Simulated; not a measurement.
Run report: CrTe, density-of-states calculation (part 1 of 2)

- system: CrTe (P6₃/mmc, 4 atoms in the cell)
- method: DFT HSE06 form with exact-exchange fraction 0.45, screening 0.3 1/A, scalar-relativistic, plane waves, PAW, spin-polarised

The structure derives from an entry of the Crystallography Open Database. Figures and captions count atoms from 1; the log counts them from 0 in places.

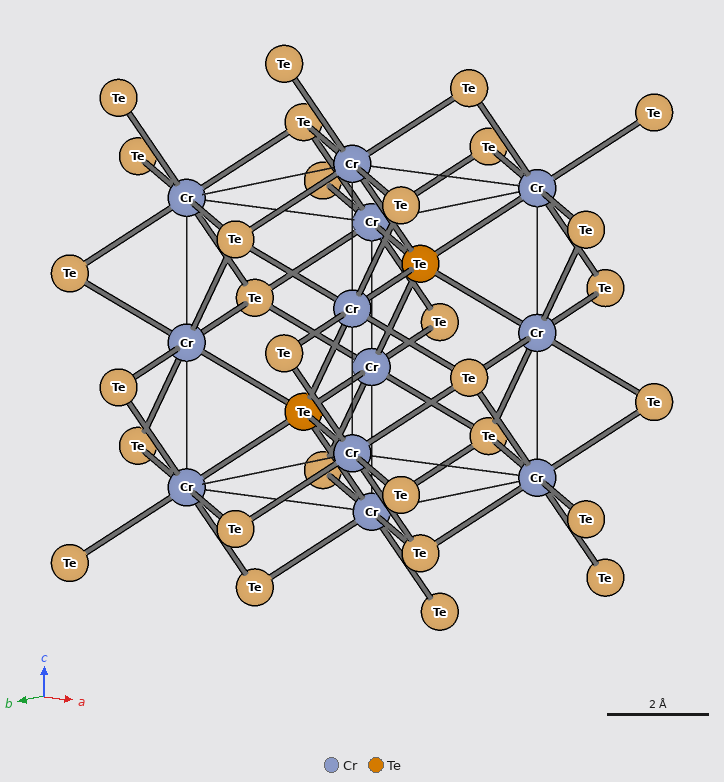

*The input geometry (ball-and-stick view of the cell of the calculation, seen at an oblique angle; neighbours outside the cell are drawn fainter). An atom can appear more than once, as a periodic image.*

Key numbers

- outcome: converged
- space group (tolerance 0.01 Å): P6₃/mmc (194)
- electrons treated: 60
- free energy: −20730.8599 eV
- Fermi energy: 13.073 eV
- gap on the k-point mesh: none (metallic)
- net moment of the cell: 8.00 μB
- integrated absolute moment: 9.16 μB
- pressure: 8.93 GPa
- largest force (length of the vector): under 0.001 eV/Å
- hardware: 4 threads of Arm Neoverse V2, 24 GiB of memory available, shared host
- wall time: 87 s (CPU time 5.1 min)
- peak memory: 2.6 GiB

Remarks

The program warns: the state was not tested for a lower one; the exchange loop's threshold is looser than advised for the stress; the SCF threshold is looser than advised for the printed stress. The cell is under a pressure of 8.9 GPa at this level, so it is not at its equilibrium volume.

Input file
```yaml
crystal:
  lattice:
    - [4.045015861, 0.0, 0.0]
    - [-2.0225079305, 3.5030864944, 0.0]
    - [0.0, 0.0, 6.0159673085]
  atoms:
    - { symbol: Cr, position: [0.0, 0.0, 0.0], spin: 4.0 }
    - { symbol: Cr, position: [0.0, 0.0, 0.5], spin: 4.0 }
    - { symbol: Te, position: [0.3333333333, 0.6666666667, 0.25] }
    - { symbol: Te, position: [0.6666666667, 0.3333333333, 0.75] }
basis:
  ecutwfc: 420
  ecutrho_ratio: 4
kpoints:
  mp_grid: { grid: [6, 6, 4] }
hamiltonian:
  xc: { preset: hse06, exx: { coeff: 0.45, omega: 0.3 } }
scf:
  occupations: { method: gaussian, width: 0.05 }
  n_extra_bands: 18
output:
  forces: true
  stress: true
  eigenvalues: true
  populations: true
  dos: { projected: true, de: 0.02 }
  write_density: true
  write_potential: true
  elf: true
  volumetric_format: npy
magnetization:
  spin_polarized: true
```

Launched with:
```bash
dft run input.yaml --threads 4 --pin off --max-ram 8192MiB --backend cpu --events-out ev --progress --plain --runs-dir out
```

Output
```
Warning: output.stress: scf.convergence.dr2_threshold = 1e-7 eV (the SCF's general default) is looser than the 4e-10 eV advised for a printed stress (1e-10 eV for each atom of the cell: 4). What an SCF threshold leaves in a stress goes as its square root, and in the free energy as the threshold itself, and one threshold admits the most on a small cell: of the crystals measured, under no hybrid functional and no lock of the moments, on runs that ended without the residual-converged pass, on stresses that held no estimate of that error, the worst erred by over 100 MPa in a component at 1e-7 eV an atom and by under 5 at 1e-10. Set scf.convergence.dr2_threshold to 4e-10 eV or tighter. The threshold is an SCF's pass mark: one that does not reach it within its budget of iterations ends unconverged, or closes short of it on a stop that the run arms, and scf.convergence.dr2_threshold's page says what that costs each kind of run
Warning: output.stress: scf.exx.energy_threshold = 1e-6 eV is looser than the 4e-8 eV advised for a stress under a hybrid functional (1e-8 eV for each atom of the cell: 4). Every SCF of the exchange loop can meet its threshold on dr2 while the loop round them stops early: no threshold on dr2 bounds what that leaves in the stress. Set scf.exx.energy_threshold to 4e-8 eV or tighter. The threshold is the loop's pass mark: a loop that does not reach it within its budget of cycles ends unconverged, and scf.exx.energy_threshold's page has the law
scf.n_extra_bands = 18 over 30 filled bands (N_el = 60.0): the run solves 48 bands
Engine: dft, aarch64-unknown-linux-gnu
Pseudopotentials: kind: paw
Pseudopotential: Cr, paw, valence charge 14, recommended cutoff 420 eV (normal), Cr.paw
Pseudopotential: Te, paw, valence charge 16, recommended cutoff 420 eV (normal), Te.paw
Functional definition: unnamed
  parameter a_1 = 0.45
  parameter omega_1 = 0.3/angstrom
  exchange = pbe_x + (-a_1)*pbe_x_sr(omega_1) + a_1*exact_x_sr(omega_1)
  correlation = pbe_c
Crystal: 4 atoms, lattice volume = 85.247 Å³
Basis set: ecut = 420 eV, 1665 PW (Γ), exchange–correlation on 60×60×90 points (8 copies of the dense FFT grid, shifted against one another)
Bands: 48, of which v1, the nominal top of the filled ones, is band 30 counted from 1 (29 counted from 0)
Symmetry: 24 space group operations
Space group: P63/mmc (ITA 194), of the structure as read, at distance tolerance 4.4e-5 Å
Magnetic group: BNS 194.263 (UNI 1493), of the structure as read, at distance tolerance 4.4e-5 Å
k-points: 21 of 144
Non-local potential: Cr, projectors of the file, l = 0: 3, l = 1: 2, l = 2: 3, l = 3: 1
Non-local potential: Te, projectors of the file, l = 0: 2, l = 1: 2, l = 2: 2, l = 3: 2
PAW form: soft (Blöchl's): semilocal exchange-correlation on the pseudo side does not see the compensation charge
PAW frozen core: Cr, regenerated for the run's functional, and the local potential with it (the file was generated under x = pbe(κ = 0.804, μ = 0.2195149727645171), c = pbe(β = 0.06672455060314922))
PAW frozen core: Te, regenerated for the run's functional, and the local potential with it (the file was generated under x = pbe(κ = 0.804, μ = 0.2195149727645171), c = pbe(β = 0.06672455060314922))
PAW one-centre angular grid: Cr, 590 points (default); XC on 64 Gauss nodes
PAW one-centre angular grid: Te, 590 points (default); XC on 64 Gauss nodes
Initial density: superposition of atomic densities (chi_scale 0.1, normalization cell)
Starting moments: Σ|m| = 8 μB on 2 of 4 sites
Initial wavefunctions: pseudopotential atomic-orbital guess
Functional: x = pbe(κ = 0.804, μ = 0.2195149727645171), c = pbe(β = 0.06672455060314922), warm-up for x = pbe(κ = 0.804, μ = 0.2195149727645171) + 0.45 (exact − pbe) at short range (hse, ω = 0.3 Å⁻¹), c = pbe(β = 0.06672455060314922)
iter 1 solved again at ethr=9.34e-3 eV; its pass at ethr=1.00e-1 eV (dr2=5.60e0 eV) is discarded
SCF iter   1: F=—  HF=-20715.459197 eV  |F-HF|=—  |Δ(HF+E_count)|=         —  Δρ=9.76e-2 (↑9.76e-2 ↓3.44e-2)  dr2=5.58e0  dr2_m=3.08e0  M=6.746 μB ∫|m|=6.951 μB  β_m=0.30  ethr=9.34e-3  ⟨swp⟩=3.2  Hψ=10558  notcnv=0
preconditioner: auto → Kerker (q_TF=auto, 2.573 Å⁻¹)  [metal: Δε(μ)=0.044 eV  Ē_g=10.600 eV  σ=0.050 eV  W_gap=0.42  n_scr=22 (ndim 8)  ℏωp=19.7 eV  f_vac=0.000  D(μ)=5.07/eV (n_scr^D=54)]
spin=Collinear: Kerker preconditioning applied to the charge; magnetization (m = ρ↑ − ρ↓) channel mixes plain (no charge-response kernel on spin).
SCF iter   2: F=—  HF=-20715.076322 eV  |F-HF|=—  |Δ(HF+E_count)|=   3.83e-1  Δρ=3.81e-2 (↑3.81e-2 ↓2.69e-2)  dr2=7.12e-1  dr2_m=7.12e-1  M=7.160 μB ∫|m|=7.424 μB  β_m=0.30  ethr=9.30e-3  ⟨swp⟩=2.6  Hψ=4220  notcnv=0  defer=1
SCF iter   3: F=—  HF=-20715.167387 eV  |F-HF|=—  |Δ(HF+E_count)|=   9.11e-2  Δρ=2.12e-2 (↑1.65e-2 ↓2.12e-2)  dr2=1.21e-1  dr2_m=2.41e-1  M=7.234 μB ∫|m|=7.551 μB  β_m=0.30  ethr=1.19e-3  ⟨swp⟩=3.8  Hψ=4615  notcnv=0  defer=6
iter 4 solved again at ethr=1.02e-5 eV; its pass at ethr=2.02e-4 eV (dr2=6.15e-3 eV) is discarded
SCF iter   4: F=—  HF=-20715.252914 eV  |F-HF|=—  |Δ(HF+E_count)|=   8.55e-2  Δρ=1.43e-2 (↑1.43e-2 ↓1.27e-2)  dr2=6.08e-3  dr2_m=1.42e-1  M=7.228 μB ∫|m|=7.567 μB  β_m=1.00  ethr=1.02e-5  ⟨swp⟩=2.2  Hψ=8412  notcnv=0  defer=1
SCF iter   5: F=—  HF=-20715.392859 eV  |F-HF|=—  |Δ(HF+E_count)|=   1.40e-1  Δρ=2.52e-3 (↑2.52e-3 ↓1.14e-3)  dr2=9.04e-3  dr2_m=1.80e-3  M=7.275 μB ∫|m|=7.688 μB  β_m=1.00  ethr=1.01e-5  ⟨swp⟩=4.0  Hψ=5512  notcnv=0  defer=10
SCF iter   6: F=—  HF=-20715.375559 eV  |F-HF|=—  |Δ(HF+E_count)|=   1.73e-2  Δρ=5.56e-4 (↑5.56e-4 ↓4.71e-4)  dr2=4.78e-4  dr2_m=7.79e-5  M=7.284 μB ∫|m|=7.710 μB  β_m=1.00  ethr=1.01e-5  ⟨swp⟩=3.0  Hψ=4875  notcnv=0
SCF iter   7: F=—  HF=-20715.371243 eV  |F-HF|=—  |Δ(HF+E_count)|=   4.32e-3  Δρ=1.32e-3 (↑1.32e-3 ↓4.04e-4)  dr2=2.04e-3  dr2_m=2.20e-4  M=7.279 μB ∫|m|=7.703 μB  β_m=0.30  ethr=7.96e-7  ⟨swp⟩=3.5  Hψ=4028  notcnv=0
Mixer restart at iter 7: flushing history
spin-set hold released at iteration 7 (site moments contracting): the magnetisation degrees of freedom join the quasi-Newton model from the next iteration; the mixer history was flushed
SCF iter   8: F=—  HF=-20715.369652 eV  |F-HF|=—  |Δ(HF+E_count)|=   1.59e-3  Δρ=1.06e-3 (↑1.06e-3 ↓2.54e-4)  dr2=1.06e-3  dr2_m=1.96e-4  M=7.275 μB ∫|m|=7.697 μB  β_m=0.65  ethr=7.96e-7  ⟨swp⟩=2.5  Hψ=3424  notcnv=0
SCF iter   9: F=—  HF=-20715.368313 eV  |F-HF|=—  |Δ(HF+E_count)|=   1.34e-3  Δρ=4.35e-4 (↑4.35e-4 ↓2.53e-4)  dr2=5.36e-5  dr2_m=8.56e-5  M=7.260 μB ∫|m|=7.676 μB  β_m=0.82  ethr=7.96e-7  ⟨swp⟩=3.2  Hψ=4182  notcnv=0
SCF iter  10: F=—  HF=-20715.368369 eV  |F-HF|=—  |Δ(HF+E_count)|=   5.60e-5  Δρ=2.55e-4 (↑2.55e-4 ↓1.64e-4)  dr2=1.61e-4  dr2_m=2.60e-6  M=7.258 μB ∫|m|=7.675 μB  β_m=0.72  ethr=8.94e-8  ⟨swp⟩=3.5  Hψ=4121  notcnv=0
SCF iter  11: F=—  HF=-20715.368347 eV  |F-HF|=—  |Δ(HF+E_count)|=   2.22e-5  Δρ=1.06e-4 (↑1.06e-4 ↓5.32e-5)  dr2=7.19e-6  dr2_m=3.87e-6  M=7.257 μB ∫|m|=7.672 μB  β_m=0.86  ethr=8.94e-8  ⟨swp⟩=3.6  Hψ=3898  notcnv=0
SCF iter  12: F=—  HF=-20715.368349 eV  |F-HF|=—  |Δ(HF+E_count)|=   2.04e-6  Δρ=1.64e-5 (↑1.62e-5 ↓1.64e-5)  dr2=1.17e-6  dr2_m=6.18e-8  M=7.256 μB ∫|m|=7.671 μB  β_m=0.93  ethr=1.20e-8  ⟨swp⟩=3.0  Hψ=3860  notcnv=0
SCF iter  13: F=—  HF=-20715.368350 eV  |F-HF|=—  |Δ(HF+E_count)|=   5.61e-7  Δρ=1.16e-5 (↑1.16e-5 ↓6.78e-6)  dr2=2.76e-7  dr2_m=1.51e-8  M=7.256 μB ∫|m|=7.670 μB  β_m=0.97  ethr=1.94e-9  ⟨swp⟩=3.0  Hψ=3491  notcnv=0
SCF iter  14: F=—  HF=-20715.368350 eV  |F-HF|=—  |Δ(HF+E_count)|=   9.01e-8  Δρ=4.89e-6 (↑4.89e-6 ↓1.86e-6)  dr2=3.14e-8  dr2_m=4.37e-9  M=7.256 μB ∫|m|=7.670 μB  β_m=0.92  ethr=4.61e-10  ⟨swp⟩=3.0  Hψ=3768  notcnv=0
SCF iter  15: F=—  HF=-20715.368350 eV  |F-HF|=—  |Δ(HF+E_count)|=   3.99e-9  Δρ=3.70e-6 (↑3.70e-6 ↓8.47e-7)  dr2=1.68e-8  dr2_m=2.17e-9  M=7.256 μB ∫|m|=7.670 μB  β_m=0.96  ethr=5.24e-11  ⟨swp⟩=3.1  Hψ=3855  notcnv=0
SCF iter  16: F=-20715.368350 eV  HF=-20715.368350 eV  |F-HF|=1.20e-10  |Δ(HF+E_count)|=  3.75e-10  Δρ=2.77e-7 (↑2.32e-7 ↓2.77e-7)  dr2=3.06e-10  dr2_m=9.45e-12  M=7.256 μB ∫|m|=7.670 μB  ethr=2.80e-11  ⟨swp⟩=3.0  Hψ=3457  notcnv=0
SCF 1 converged in 16 iterations: F = -20715.368350 eV  dr2 = 3.06e-10
  greatest PAW one-centre occupation: 1.000 electrons in one spin orbital (limit 2), on the Cr atom at site 1 (counted from 0), in its partial waves of l = 0
Initial density: handed on by an earlier stage of this run
Starting moments: Σ|m| = 8 μB on 2 of 4 sites; this step starts from the density that it was given
Initial wavefunctions: those handed on with the density
Functional: x = pbe(κ = 0.804, μ = 0.2195149727645171) + 0.45 (exact − pbe) at short range (hse, ω = 0.3 Å⁻¹), c = pbe(β = 0.06672455060314922)
Exchange kernel: α = 0.4500, screened, ω = 0.3000 Å⁻¹, Wigner–Seitz truncation, v(0) = 502.6424 eV·Å³, q-mesh 6×6×4, nearest image of the exchange supercell L = 24.06 Å, pair-density grid 24×24×30, without the augmentation charges, whose exchange is taken in its separable form by FFT convolution over the k-point mesh (sized by the pseudopotential files, 24×24×45 at the most), smooth part of the exact exchange by density-matrix convolution
Frozen-core exchange: fock
iter 1 solved again at ethr=8.92e-5 eV; its pass at ethr=1.00e-1 eV (dr2=5.35e-2 eV) is discarded
SCF iter   1: F=—  HF=-20730.393435 eV  |F-HF|=—  |Δ(HF+E_count)|=         —  Δρ=2.45e-2 (↑2.45e-2 ↓2.04e-2)  dr2=1.46e-1  dr2_m=3.84e-1  M=7.960 μB ∫|m|=8.714 μB  β_m=0.30  ethr=8.92e-5  ⟨swp⟩=4.7  Hψ=10673  notcnv=0
preconditioner: auto → none  [insulator: Δε(μ)=0.154 eV  Ē_g=13.375 eV  σ=0.050 eV  W_gap=0.59  n_scr=22 (ndim 8)  ℏωp=19.7 eV  f_vac=0.002  D(μ)=0.96/eV (n_scr^D=2)]
SCF iter   2: F=—  HF=-20730.732153 eV  |F-HF|=—  |Δ(HF+E_count)|=   3.39e-1  Δρ=1.97e-2 (↑1.97e-2 ↓1.55e-2)  dr2=9.00e-2  dr2_m=2.37e-1  M=8.000 μB ∫|m|=8.819 μB  β_m=0.64  ethr=8.00e-5  ⟨swp⟩=3.3  Hψ=4510  notcnv=0  defer=1
SCF iter   3: F=—  HF=-20730.877572 eV  |F-HF|=—  |Δ(HF+E_count)|=   1.45e-1  Δρ=5.45e-3 (↑5.45e-3 ↓1.68e-3)  dr2=3.83e-2  dr2_m=4.44e-3  M=8.000 μB ∫|m|=9.059 μB  β_m=0.58  ethr=5.56e-5  ⟨swp⟩=4.2  Hψ=6140  notcnv=0
SCF iter   4: F=—  HF=-20730.868075 eV  |F-HF|=—  |Δ(HF+E_count)|=   9.50e-3  Δρ=3.19e-3 (↑3.19e-3 ↓5.81e-4)  dr2=1.07e-2  dr2_m=2.40e-3  M=8.000 μB ∫|m|=9.115 μB  β_m=0.50  ethr=5.56e-5  ⟨swp⟩=3.2  Hψ=5186  notcnv=0
SCF iter   5: F=—  HF=-20730.866933 eV  |F-HF|=—  |Δ(HF+E_count)|=   1.14e-3  Δρ=1.45e-3 (↑1.45e-3 ↓4.42e-4)  dr2=2.02e-3  dr2_m=6.13e-4  M=8.000 μB ∫|m|=9.125 μB  β_m=0.75  ethr=1.46e-5  ⟨swp⟩=2.8  Hψ=3780  notcnv=0  defer=1
SCF iter   6: F=-20730.867519 eV  HF=-20730.867538 eV  |F-HF|=1.96e-5  |Δ(HF+E_count)|=   6.05e-4  Δρ=2.14e-4 (↑2.14e-4 ↓1.38e-4)  dr2=6.58e-5  dr2_m=2.11e-5  M=8.000 μB ∫|m|=9.149 μB  ethr=2.40e-6  ⟨swp⟩=3.3  Hψ=4485  notcnv=0  defer=2
SCF 2 stopped early in 6 iterations: F = -20730.867519 eV  dr2 = 6.58e-5
  greatest PAW one-centre occupation: 1.003 electrons in one spin orbital (limit 2), on the Cr atom at site 1 (counted from 0), in its partial waves of l = 1
hybrid outer 1: dexx = +5.442e-1 eV, tail = 3.16e-3 eV
Exchange kernel: α = 0.4500, screened, ω = 0.3000 Å⁻¹, Wigner–Seitz truncation, v(0) = 502.6424 eV·Å³, q-mesh 6×6×4, nearest image of the exchange supercell L = 24.06 Å, pair-density grid 24×24×30, without the augmentation charges, whose exchange is taken in its separable form by FFT convolution over the k-point mesh (sized by the pseudopotential files, 24×24×45 at the most), smooth part of the exact exchange by density-matrix convolution
Frozen-core exchange: fock
```
